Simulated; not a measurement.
# H₂Cl (doublet): the correlation ladder at distance H1–H2 along a hydrogen transfer = 1.016 Å, cc-pVDZ, part 2 of 2

Gaussian basis; cc-pVDZ, core rule «outside noble gas», up to 5 orbitals frozen. The steps go on from the part before.

## Step 13: CASSCF and MRCISD+Q, 9 electrons in 6 orbitals

The input, in.yaml:

```yaml
crystal:
  periodic: [false, false, false]
  atoms:
    - {symbol: H, position_ang: [0.000000, 0.000000, -1.142333]}
    - {symbol: H, position_ang: [0.000000, 0.000000, -0.126333]}
    - {symbol: Cl, position_ang: [0.000000, 0.000000, 1.268667]}
basis:
  gaussian: {orbitals: cc-pVDZ}
magnetization: {spin_polarized: false, initial_magnetization: 1}
correlation: {method: fic_mrcisd_q, electrons: outside_noble_gas, active_space: {window: {electrons: 9, orbitals: 6}, shells: [{species: Cl, l: s, shell: 3}, {species: Cl, l: p, shell: 3}, {species: H, l: s, shell: 1}]}}
```

Launch:

```
$ dft run in.yaml --threads 1 --pin off --events-out ev --progress --plain --max-ram 5632MiB --backend cpu
```

Standard output, shortened:

```text
Functional definition: HF
  name "HF"
  cite "Fock, Z. Phys. 61, 126 (1930) doi:10.1007/BF01340294"
  parent pbe
[...]
479 factors; integrals over basis functions are off by at most 2.4e-7 eV
[...]
mean field -12532.47831127 eV, -460.5600831202 hartree, gradient 1.4e-6 eV, S^2 0.750000; 3 other end points of the search recorded, 0 dependent functions left out
reference -12532.47831127 eV, -460.5600831202 hartree; 10, 9 occupied and 18, 19 virtual orbitals, 479 factors
state -12533.16583473 eV, -460.5853491414 hartree
contracted CI cycle   1: correlation 0.00000000 eV, 0.0000000000 hartree, residual 1.75e1 eV
contracted CI cycle   2: correlation -3.95672810 eV, -0.1454070758 hartree, residual 2.82e0 eV
contracted CI cycle   3: correlation -4.06977314 eV, -0.1495614041 hartree, residual 5.74e-1 eV
contracted CI cycle   4: correlation -4.07481182 eV, -0.1497465726 hartree, residual 1.14e-1 eV
contracted CI cycle   5: correlation -4.07499664 eV, -0.1497533643 hartree, residual 2.15e-2 eV
contracted CI cycle   6: correlation -4.07500295 eV, -0.1497535964 hartree, residual 4.03e-3 eV
contracted CI cycle   7: correlation -4.07500319 eV, -0.1497536049 hartree, residual 7.97e-4 eV
state -12533.16583473 eV, -460.5853491414 hartree; corrected -12537.47624184 eV, -460.7437536810 hartree
Total energy: -12537.47624184 eV, -460.7437536810 hartree
Checks for a lower state left out: starts, orbital_swaps
```

Run time: 0.68 s. Hardware: 1 thread of AMD EPYC 7R13, shared host.

From the report: 32 determinants; active occupations 2.00, 2.00, 2.00, 1.97, 1.00, 0.03.

## Step 14: CASSCF and NEVPT2, 9 electrons in 6 orbitals

The input, in.yaml:

```yaml
crystal:
  periodic: [false, false, false]
  atoms:
    - {symbol: H, position_ang: [0.000000, 0.000000, -1.142333]}
    - {symbol: H, position_ang: [0.000000, 0.000000, -0.126333]}
    - {symbol: Cl, position_ang: [0.000000, 0.000000, 1.268667]}
basis:
  gaussian: {orbitals: cc-pVDZ}
magnetization: {spin_polarized: false, initial_magnetization: 1}
correlation: {method: sc_nevpt2, electrons: outside_noble_gas, active_space: {window: {electrons: 9, orbitals: 6}, shells: [{species: Cl, l: s, shell: 3}, {species: Cl, l: p, shell: 3}, {species: H, l: s, shell: 1}]}}
```

Same command.

Standard output:

```text
Functional definition: HF
  name "HF"
  cite "Fock, Z. Phys. 61, 126 (1930) doi:10.1007/BF01340294"
  parent pbe
  exchange = exact_x
  correlation = 0
479 factors; integrals over basis functions are off by at most 2.4e-7 eV
mean field evaluation 1: about -12531.8493 eV, gradient 9.9e0 eV
mean field evaluation 2: about -12531.8556 eV, gradient 9.9e0 eV
mean field evaluation 4: about -12532.4281 eV, gradient 1.5e0 eV
mean field evaluation 8: about -12532.4782 eV, gradient 7.7e-2 eV
mean field evaluation 16: about -12526.8977 eV, gradient 2.7e1 eV
mean field evaluation 32: about -12529.9475 eV, gradient 2.4e0 eV
mean field -12532.47831127 eV, -460.5600831202 hartree, gradient 1.4e-6 eV, S^2 0.750000; 3 other end points of the search recorded, 0 dependent functions left out
reference -12532.47831127 eV, -460.5600831202 hartree; 10, 9 occupied and 18, 19 virtual orbitals, 479 factors
state -12533.16583473 eV, -460.5853491414 hartree
state -12533.16583473 eV, -460.5853491414 hartree; corrected -12536.55604319 eV, -460.7099370042 hartree
Total energy: -12536.55604319 eV, -460.7099370042 hartree
Checks for a lower state left out: starts, orbital_swaps
```

Wall time 0.31 s (1 thread of AMD EPYC 7R13, shared host).

From the report: 32 determinants; active occupations 2.00, 2.00, 2.00, 1.97, 1.00, 0.03.

## Step 15: How many determinants matter

Natural occupations of the CASSCF valence state about the gap (report; correlated orbitals 1 to 6): 2.000, 2.000, 1.999, 1.968, 1.001, 0.033. The count of effectively unpaired electrons, Σ n²(2 − n)², is 1.01; a single determinant of this spin has 1.

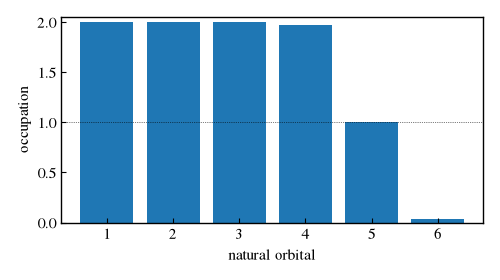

Natural occupations of the CASSCF valence state.

## Step 16: Misses and costs

The yardstick is UCCSDTQ, where the cluster series has nearly closed. Rows without a time come out of other runs: HF, MP2 and CCSD of CCSD(T), CCSDT of CCSDT(Q), CASSCF and MRCISD of the multireference runs. The times of RCCSD(T), UCCSD(T) include forces.

Differences are taken before rounding.

| method | energy from the lowest RHF (meV) | from UCCSDTQ (meV) | time |
| --- | --- | --- | --- |
| RHF | 0.0 | +5002.7 |  |
| UHF | -194.4 | +4808.3 |  |
| RMP2 | -4365.2 | +637.6 |  |
| UMP2 | -4355.7 | +647.1 |  |
| CISD | -4672.8 | +329.9 | 0.61 s |
| RCCSD | -4900.4 | +102.4 |  |
| UCCSD | -4906.5 | +96.2 |  |
| RCCSD(T) | -4984.1 | +18.6 | 0.89 s |
| UCCSD(T) | -4984.7 | +18.0 | 0.73 s |
| BCCD(T) | -4984.8 | +18.0 | 0.86 s |
| RCCSDT | -4994.2 | +8.5 |  |
| UCCSDT | -4994.7 | +8.0 |  |
| RCCSDT(Q) | -5002.3 | +0.4 | 4.5 s |
| UCCSDT(Q) | -5002.3 | +0.4 | 3.6 s |
| RCCSDTQ | -5002.6 | +0.1 | 19 s (GPU) |
| UCCSDTQ | -5002.7 | 0 | 13 s (GPU) |
| CASSCF pair | -634.5 | +4368.2 |  |
| NEVPT2 pair | -4452.4 | +550.4 | 0.4 s |
| MRCISD pair | -4754.7 | +248.0 |  |
| MRCISD+Q pair | -4997.2 | +5.5 | 0.51 s |
| CASSCF valence | -687.5 | +4315.2 |  |
| NEVPT2 valence | -4077.7 | +925.0 | 0.31 s |
| MRCISD valence | -4762.5 | +240.2 |  |
| MRCISD+Q valence | -4997.9 | +4.8 | 0.68 s |

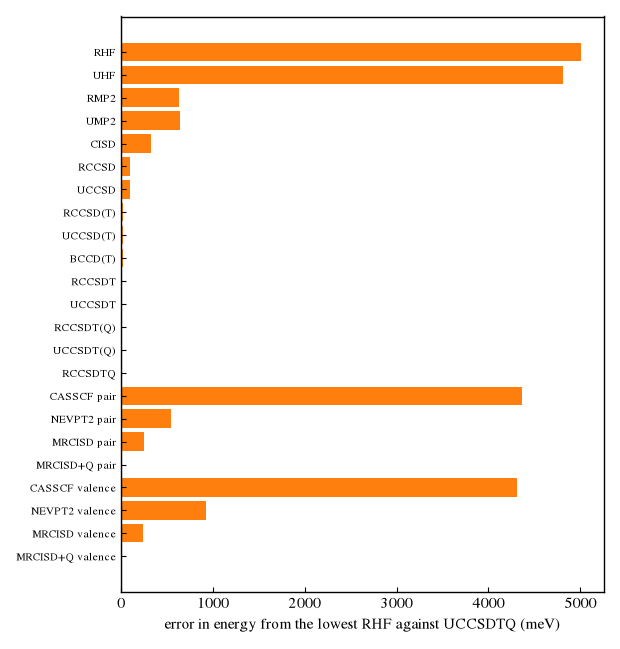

Deviations from UCCSDTQ, method by method.

Some runs used a GPU and others CPU threads alone; cost is compared among the CPU runs only.

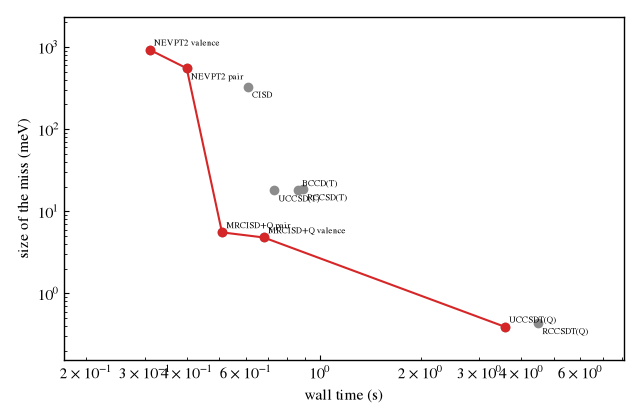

Accuracy for the time spent; red marks the levels that beat every quicker one drawn. Times are from a shared host. Runs this short are mostly start-up, so their order is noise.

## Step 17: Results

This closing draws on all 2 parts.

```
                         quantity                                                                                                        value
     UCCSDTQ below the RHF energy                                                                                                   -5.0027 eV
                RMP2 from UCCSDTQ                                                                                                   +637.6 meV
                UMP2 from UCCSDTQ                                                                                                   +647.1 meV
               RCCSD from UCCSDTQ                                                                                                   +102.4 meV
            RCCSD(T) from UCCSDTQ                                                                                                    +18.6 meV
            UCCSD(T) from UCCSDTQ                                                                                                    +18.0 meV
           RCCSDT(Q) from UCCSDTQ                                                                                                     +0.4 meV
           UCCSDT(Q) from UCCSDTQ                                                                                                     +0.4 meV
         NEVPT2 pair from UCCSDTQ                                                                                                   +550.4 meV
       MRCISD+Q pair from UCCSDTQ                                                                                                     +5.5 meV
      NEVPT2 valence from UCCSDTQ                                                                                                   +925.0 meV
levels within 1 kcal/mol (43 meV)  RCCSD(T), UCCSD(T), BCCD(T), RCCSDT, UCCSDT, RCCSDT(Q), UCCSDT(Q), RCCSDTQ, MRCISD+Q pair, MRCISD+Q valence
                    T1 diagnostic                                                                                                        0.027
   effectively unpaired electrons                                                                                                         1.01
```

RCCSD(T) lands +18.6 meV from the yardstick (0.4 % of the correlation energy). One determinant dominates. Of the multireference levels listed MRCISD+Q valence comes nearest in total energy (+4.8 meV), which doesn't show that its space is the better one. These misses are within one basis, not against nature; the frozen cores of restricted and unrestricted runs differ, which can shift their rows.
